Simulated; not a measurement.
## Run report: Sr2Rh, geometry relaxation (part 1 of 2)

- system: Sr2Rh (3 atoms in the cell)
- method: DFT PBE, scalar-relativistic, plane waves, PAW, no spin polarisation

The structure derives from a Materials Project entry. It belongs to a series of runs on one base structure; here: 5 of 5 H taken out, relaxed. Figures and captions count atoms from 1; the log counts them from 0 in places.

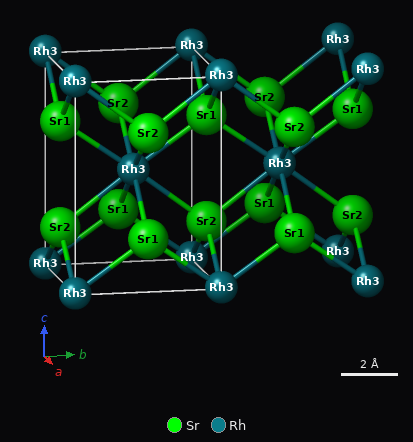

The input geometry (ball-and-stick view of the cell 2 times as large as that of the calculation, set on its symmetry axes, repeated 1 × 2 × 1, seen slightly off an axis; atoms are numbered from 1 in the order of the input). Near neighbours in the crystal (not all of them lie inside the picture): Sr has 4 Rh at 3.27 to 3.35 Å; Rh has 8 Sr at 3.27 to 3.35 Å.

### Input file
```yaml
crystal:
  lattice:
    - [-2.6784998165, 2.6784998165, 3.8912229779]
    - [2.6784998165, -2.6784998165, 3.8912229779]
    - [2.6784998165, 2.6784998165, -3.8912229779]
  atoms:
    - { symbol: Sr, position: [0.7488269157, 0.2488269157, 0.5] }
    - { symbol: Sr, position: [0.2488269157, 0.7488269157, 0.5] }
    - { symbol: Rh, position: [0.0083725983, 0.0083725983, 0.0] }
basis:
  ecutwfc: 420
kpoints:
  mp_grid: { grid: [6, 6, 6] }
hamiltonian:
  xc: pbe
scf:
  occupations: { method: gaussian, width: 0.1 }
output:
  forces: true
  stress: true
  eigenvalues: true
relax:
  adjacent_minimum: "off"
  f_tol: 0.0325
  max_steps: 70
  cell: { stress_tol: 0.24 }
```

Command:
```bash
dft run input.yaml --threads 2 --pin off --max-ram 5120MiB --backend cpu --events-out ev --progress --plain --runs-dir out
```

### The program's output
```
Engine: dft, x86_64-unknown-linux-gnu
Pseudopotentials: kind: paw
Pseudopotential: Sr, paw, valence charge 10, recommended cutoff 420 eV (normal), Sr.paw
Pseudopotential: Rh, paw, valence charge 17, recommended cutoff 420 eV (normal), Rh.paw
Functional definition: PBE
  parameter kappa = 0.804
  parameter beta = 0.06672455060314922
  exchange = pbe_x(kappa = kappa, mu = beta*pi^2/3)
  correlation = pbe_c(beta = beta)
Crystal: 3 atoms, lattice volume = 111.668 Å³
Basis set: ecut = 420 eV, 2149 PW (Γ), exchange–correlation on 80×80×80 points (8 copies of the dense FFT grid, shifted against one another)
Bands: 23, of which v1, the nominal top of the filled ones, is band 19 counted from 1 (18 counted from 0)
Symmetry: 8 space group operations
Space group: I4mm (ITA 107), of the structure as read, at distance tolerance 4.8e-5 Å
k-points: 30 of 216 (time reversal used)
Non-local potential: Sr, projectors of the file, l = 0: 3, l = 1: 2, l = 2: 2
Non-local potential: Rh, projectors of the file, l = 0: 3, l = 1: 2, l = 2: 2, l = 3: 1
PAW form: soft (Blöchl's): semilocal exchange-correlation on the pseudo side does not see the compensation charge
PAW one-centre angular grid: Sr, 110 points (default); XC on 64 Gauss nodes
PAW one-centre angular grid: Rh, 590 points (default); XC on 64 Gauss nodes
Initial density: superposition of atomic densities (neutral atoms: chi_scale 0, normalization atom), corrected by the library's trained network
Initial wavefunctions: pseudopotential atomic-orbital guess
Functional: x = pbe(κ = 0.804, μ = 0.2195149727645171), c = pbe(β = 0.06672455060314922)
SCF iter   1: F=—  HF=-13491.531146 eV  |F-HF|=—  |Δ(HF+E_count)|=         —  Δρ=3.22e-3  dr2=3.06e-3  ethr=1.77e-3  ⟨swp⟩=7.6  Hψ=3834  notcnv=0
preconditioner: auto → none  [insulator: Δε(μ)=0.127 eV  Ē_g=2.877 eV  σ=0.100 eV  W_gap=0.62  n_scr=14 (ndim 8)  ℏωp=12.7 eV  f_vac=0.010  D(μ)=2.29/eV (n_scr^D=14)  ε∞_Penn≈20.4]
SCF iter   2: F=—  HF=-13491.534191 eV  |F-HF|=—  |Δ(HF+E_count)|=   3.04e-3  Δρ=1.31e-3  dr2=5.57e-4  ethr=8.27e-6  ⟨swp⟩=2.7  Hψ=1546  notcnv=0
SCF iter   3: F=—  HF=-13491.534713 eV  |F-HF|=—  |Δ(HF+E_count)|=   5.22e-4  Δρ=2.79e-4  dr2=1.08e-4  ethr=1.50e-6  ⟨swp⟩=2.0  Hψ=890  notcnv=0
SCF iter   4: F=—  HF=-13491.534721 eV  |F-HF|=—  |Δ(HF+E_count)|=   8.02e-6  Δρ=8.55e-5  dr2=1.26e-5  ethr=2.92e-7  ⟨swp⟩=2.0  Hψ=885  notcnv=0
SCF iter   5: F=—  HF=-13491.534714 eV  |F-HF|=—  |Δ(HF+E_count)|=   7.37e-6  Δρ=3.94e-5  dr2=5.46e-6  ethr=3.41e-8  ⟨swp⟩=2.0  Hψ=1220  notcnv=0
SCF iter   6: F=—  HF=-13491.534712 eV  |F-HF|=—  |Δ(HF+E_count)|=   1.13e-6  Δρ=1.28e-5  dr2=4.73e-7  ethr=1.48e-8  ⟨swp⟩=2.0  Hψ=832  notcnv=0
SCF iter   7: F=-13491.534712 eV  HF=-13491.534712 eV  |F-HF|=3.19e-9  |Δ(HF+E_count)|=   3.43e-8  Δρ=2.19e-6  dr2=6.19e-9  ethr=2.70e-10  ⟨swp⟩=6.7  Hψ=3249  notcnv=0
SCF 1 converged in 7 iterations: F = -13491.534712 eV  dr2 = 6.19e-9
  greatest PAW one-centre occupation: 1.000 electrons in one spin orbital (limit 2), on the Rh atom at site 2 (counted from 0), in its partial waves of l = 0
relax step   1: F+E_penalty+E_count = -13491.53471241 eV  Δ(F+E_penalty+E_count) = +0.000e0 eV  max|allowed force component| = 9.906e-2 eV/Å  Δτ_max = 0.0000 Å  P = -2.912 GPa  Ω = 111.668 Å³  (7 SCF iters, dr2 threshold 1.00e-7 eV, accepted)
Crystal: 3 atoms, lattice volume = 102.168 Å³
Basis set: ecut = 420 eV, 1989 PW (Γ), exchange–correlation on 80×80×80 points (8 copies of the dense FFT grid, shifted against one another)
Initial density: handed on by an earlier stage of this run
Initial wavefunctions: those handed on with the density
iter 1 solved again at ethr=1.14e-3 eV; its pass at ethr=3.10e-3 eV (dr2=4.22e-1 eV) is discarded
SCF iter   1: F=—  HF=-13491.708385 eV  |F-HF|=—  |Δ(HF+E_count)|=         —  Δρ=1.48e-2  dr2=4.23e-1  ethr=1.14e-3  ⟨swp⟩=1.0  Hψ=4263  notcnv=0
preconditioner: auto → none  [insulator: Δε(μ)=0.136 eV  Ē_g=10.835 eV  σ=0.100 eV  W_gap=0.66  n_scr=14 (ndim 8)  ℏωp=18.4 eV  f_vac=0.000  D(μ)=2.48/eV (n_scr^D=14)  ε∞_Penn≈3.9]
SCF iter   2: F=—  HF=-13491.665802 eV  |F-HF|=—  |Δ(HF+E_count)|=   4.26e-2  Δρ=2.39e-3  dr2=8.44e-3  ethr=1.14e-3  ⟨swp⟩=2.0  Hψ=929  notcnv=0
SCF iter   3: F=—  HF=-13491.665151 eV  |F-HF|=—  |Δ(HF+E_count)|=   6.51e-4  Δρ=7.03e-4  dr2=3.91e-4  ethr=2.28e-5  ⟨swp⟩=1.6  Hψ=842  notcnv=0
SCF iter   4: F=—  HF=-13491.665280 eV  |F-HF|=—  |Δ(HF+E_count)|=   1.29e-4  Δρ=1.84e-4  dr2=7.12e-5  ethr=1.06e-6  ⟨swp⟩=2.2  Hψ=1030  notcnv=0
SCF iter   5: F=—  HF=-13491.665271 eV  |F-HF|=—  |Δ(HF+E_count)|=   8.43e-6  Δρ=7.38e-5  dr2=8.48e-6  ethr=1.92e-7  ⟨swp⟩=2.0  Hψ=887  notcnv=0
SCF iter   6: F=-13491.665273 eV  HF=-13491.665273 eV  |F-HF|=1.01e-7  |Δ(HF+E_count)|=   1.48e-6  Δρ=1.27e-5  dr2=1.01e-7  ethr=8.11e-10  ⟨swp⟩=5.8  Hψ=3876  notcnv=0
SCF 2 converged in 6 iterations: F = -13491.665273 eV  dr2 = 1.01e-7
relax step   2: F+E_penalty+E_count = -13491.66527283 eV  Δ(F+E_penalty+E_count) = -1.306e-1 eV  max|allowed force component| = 8.889e-2 eV/Å  Δτ_max = 0.0185 Å  P = -0.874 GPa  Ω = 102.168 Å³  energy of the carried Pulay correction = +6.439e-4 eV  (6 SCF iters, dr2 threshold 3.00e-7 eV, accepted)
Crystal: 3 atoms, lattice volume = 98.408 Å³
Basis set: ecut = 420 eV, 1917 PW (Γ), exchange–correlation on 80×80×80 points (8 copies of the dense FFT grid, shifted against one another)
iter 1 solved again at ethr=2.13e-4 eV; its pass at ethr=3.10e-3 eV (dr2=7.87e-2 eV) is discarded
SCF iter   1: F=—  HF=-13491.684784 eV  |F-HF|=—  |Δ(HF+E_count)|=         —  Δρ=6.73e-3  dr2=7.50e-2  ethr=2.13e-4  ⟨swp⟩=1.0  Hψ=4030  notcnv=0
preconditioner: auto → none  [insulator: Δε(μ)=0.126 eV  Ē_g=10.890 eV  σ=0.100 eV  W_gap=0.62  n_scr=14 (ndim 8)  ℏωp=18.7 eV  f_vac=0.000  D(μ)=2.72/eV (n_scr^D=14)  ε∞_Penn≈4.0]
SCF iter   2: F=—  HF=-13491.675698 eV  |F-HF|=—  |Δ(HF+E_count)|=   9.09e-3  Δρ=1.41e-3  dr2=1.54e-3  ethr=2.03e-4  ⟨swp⟩=2.0  Hψ=815  notcnv=0
SCF iter   3: F=—  HF=-13491.675546 eV  |F-HF|=—  |Δ(HF+E_count)|=   1.52e-4  Δρ=5.93e-4  dr2=1.94e-4  ethr=4.15e-6  ⟨swp⟩=2.0  Hψ=871  notcnv=0
SCF iter   4: F=—  HF=-13491.675539 eV  |F-HF|=—  |Δ(HF+E_count)|=   7.27e-6  Δρ=2.66e-4  dr2=4.93e-5  ethr=5.24e-7  ⟨swp⟩=2.0  Hψ=890  notcnv=0
SCF iter   5: F=—  HF=-13491.675537 eV  |F-HF|=—  |Δ(HF+E_count)|=   1.59e-6  Δρ=4.11e-5  dr2=1.61e-6  ethr=1.33e-7  ⟨swp⟩=2.0  Hψ=880  notcnv=0
SCF iter   6: F=-13491.675537 eV  HF=-13491.675537 eV  |F-HF|=1.28e-8  |Δ(HF+E_count)|=   3.19e-7  Δρ=1.07e-5  dr2=7.54e-8  ethr=8.11e-10  ⟨swp⟩=7.2  Hψ=3509  notcnv=0
SCF 3 converged in 6 iterations: F = -13491.675537 eV  dr2 = 7.54e-8
relax step   3: F+E_penalty+E_count = -13491.67553740 eV  Δ(F+E_penalty+E_count) = -1.026e-2 eV  max|allowed force component| = 1.057e-2 eV/Å  Δτ_max = 0.0343 Å  P = +0.242 GPa  Ω = 98.408 Å³  energy of the carried Pulay correction = +9.149e-4 eV  (6 SCF iters, dr2 threshold 3.00e-7 eV, accepted)
Crystal: 3 atoms, lattice volume = 99.161 Å³
iter 1 solved again at ethr=5.89e-6 eV; its pass at ethr=3.10e-3 eV (dr2=2.18e-3 eV) is discarded
SCF iter   1: F=—  HF=-13491.676402 eV  |F-HF|=—  |Δ(HF+E_count)|=         —  Δρ=1.25e-3  dr2=2.82e-3  ethr=5.89e-6  ⟨swp⟩=2.5  Hψ=3923  notcnv=0
preconditioner: auto → none  [insulator: Δε(μ)=0.139 eV  Ē_g=10.902 eV  σ=0.100 eV  W_gap=0.67  n_scr=14 (ndim 8)  ℏωp=18.6 eV  f_vac=0.000  D(μ)=2.65/eV (n_scr^D=14)  ε∞_Penn≈3.9]
SCF iter   2: F=—  HF=-13491.676088 eV  |F-HF|=—  |Δ(HF+E_count)|=   3.14e-4  Δρ=2.11e-4  dr2=2.71e-5  ethr=5.89e-6  ⟨swp⟩=2.0  Hψ=826  notcnv=0
SCF iter   3: F=—  HF=-13491.676078 eV  |F-HF|=—  |Δ(HF+E_count)|=   9.75e-6  Δρ=7.81e-5  dr2=5.57e-6  ethr=7.33e-8  ⟨swp⟩=2.0  Hψ=1250  notcnv=0
SCF iter   4: F=—  HF=-13491.676078 eV  |F-HF|=—  |Δ(HF+E_count)|=   5.97e-8  Δρ=3.02e-5  dr2=1.09e-6  ethr=1.51e-8  ⟨swp⟩=2.0  Hψ=885  notcnv=0
iter 5 did not close the SCF: its close was put off for the readings that it lacked (scf_convergence_deferred on its scf_iter line)
SCF iter   5: F=-13491.676078 eV  HF=-13491.676078 eV  |F-HF|=2.71e-8  |Δ(HF+E_count)|=   6.63e-8  Δρ=9.99e-6  dr2=9.76e-8  ethr=2.93e-9  ⟨swp⟩=2.0  Hψ=882  notcnv=0
SCF iter   6: F=-13491.676078 eV  HF=-13491.676078 eV  |F-HF|=8.64e-10  |Δ(HF+E_count)|=   2.58e-8  Δρ=1.64e-6  dr2=1.94e-9  ethr=2.64e-10  ⟨swp⟩=3.1  Hψ=2552  notcnv=0
SCF 4 converged in 6 iterations: F = -13491.676078 eV  dr2 = 1.94e-9
relax step   4: F+E_penalty+E_count = -13491.67607821 eV  Δ(F+E_penalty+E_count) = -5.408e-4 eV  max|allowed force component| = 3.657e-4 eV/Å  Δτ_max = 0.0031 Å  P = -0.000 GPa  Ω = 99.161 Å³  energy of the carried Pulay correction = +8.599e-4 eV  (6 SCF iters, dr2 threshold 1.69e-7 eV, accepted)
Basis set: ecut = 420 eV, 1917 PW (Γ), exchange–correlation on 72×72×72 points (8 copies of the dense FFT grid, shifted against one another)
Initial wavefunctions: pseudopotential atomic-orbital guess (no wavefunctions were taken with the density)
iter 1 solved again at ethr=8.11e-7 eV; its pass at ethr=3.10e-3 eV (dr2=3.00e-4 eV) is discarded
SCF iter   1: F=—  HF=-13491.675047 eV  |F-HF|=—  |Δ(HF+E_count)|=         —  Δρ=1.51e-4  dr2=3.77e-6  ethr=8.11e-7  ⟨swp⟩=3.6  Hψ=5848  notcnv=0
preconditioner: auto → none  [insulator: Δε(μ)=0.138 eV  Ē_g=10.899 eV  σ=0.100 eV  W_gap=0.67  n_scr=14 (ndim 8)  ℏωp=18.6 eV  f_vac=0.000  D(μ)=2.65/eV (n_scr^D=14)  ε∞_Penn≈3.9]
SCF iter   2: F=—  HF=-13491.675049 eV  |F-HF|=—  |Δ(HF+E_count)|=   1.63e-6  Δρ=6.74e-5  dr2=7.32e-7  ethr=1.02e-8  ⟨swp⟩=2.0  Hψ=1238  notcnv=0
SCF iter   3: F=—  HF=-13491.675050 eV  |F-HF|=—  |Δ(HF+E_count)|=   8.03e-7  Δρ=1.70e-5  dr2=5.60e-8  ethr=1.98e-9  ⟨swp⟩=2.0  Hψ=1229  notcnv=0
SCF iter   4: F=—  HF=-13491.675050 eV  |F-HF|=—  |Δ(HF+E_count)|=   8.51e-8  Δρ=2.41e-6  dr2=1.48e-9  ethr=1.51e-10  ⟨swp⟩=2.0  Hψ=1247  notcnv=0
iter 5 did not close the SCF: its close was put off for the readings that it lacked (scf_convergence_deferred on its scf_iter line)
SCF iter   5: F=-13491.675050 eV  HF=-13491.675050 eV  |F-HF|=2.18e-11  |Δ(HF+E_count)|=   3.09e-9  Δρ=3.40e-7  dr2=4.18e-11  ethr=4.00e-12  ⟨swp⟩=3.0  Hψ=1298  notcnv=0
SCF iter   6: F=-13491.675050 eV  HF=-13491.675050 eV  |F-HF|=7.28e-12  |Δ(HF+E_count)|=  4.00e-11  Δρ=6.32e-8  dr2=6.21e-12  ethr=1.00e-12  ⟨swp⟩=3.3  Hψ=2358  notcnv=0
SCF 5 converged in 6 iterations: F = -13491.675050 eV  dr2 = 6.21e-12
relax step   5: F+E_penalty+E_count = -13491.67504969 eV  Δ(F+E_penalty+E_count) = +1.029e-3 eV  max|allowed force component| = 3.674e-4 eV/Å  Δτ_max = 0.0000 Å  P = +0.003 GPa  Ω = 99.161 Å³  stress off target by 2.83e-3 GPa  SCF on the basis re-selected at this cell (its energy is not comparable with the rows above)  (6 SCF iters)
```

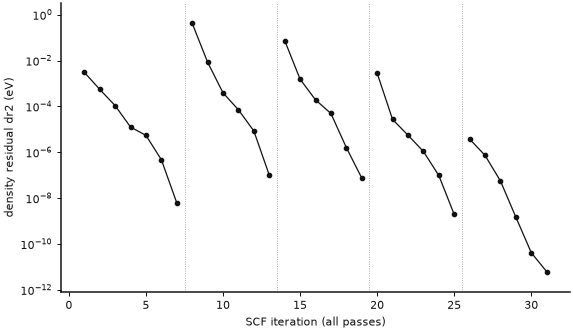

Convergence of the self-consistent field: density residual dr2 against the SCF iteration. The dotted lines part the SCF passes of the relaxation: geometry steps, rejected trials and re-solves on a re-selected basis. The 5 passes take 6 to 7 iterations each, 31 in all.

Run time: the PBE cell relaxation behind this (3 atoms in its input) took 12 s (wall time) on 2 threads of Intel Xeon Platinum 8488C (Sapphire Rapids), with a peak memory of 0.52 GiB. The host was shared with other jobs. The program was a development build.
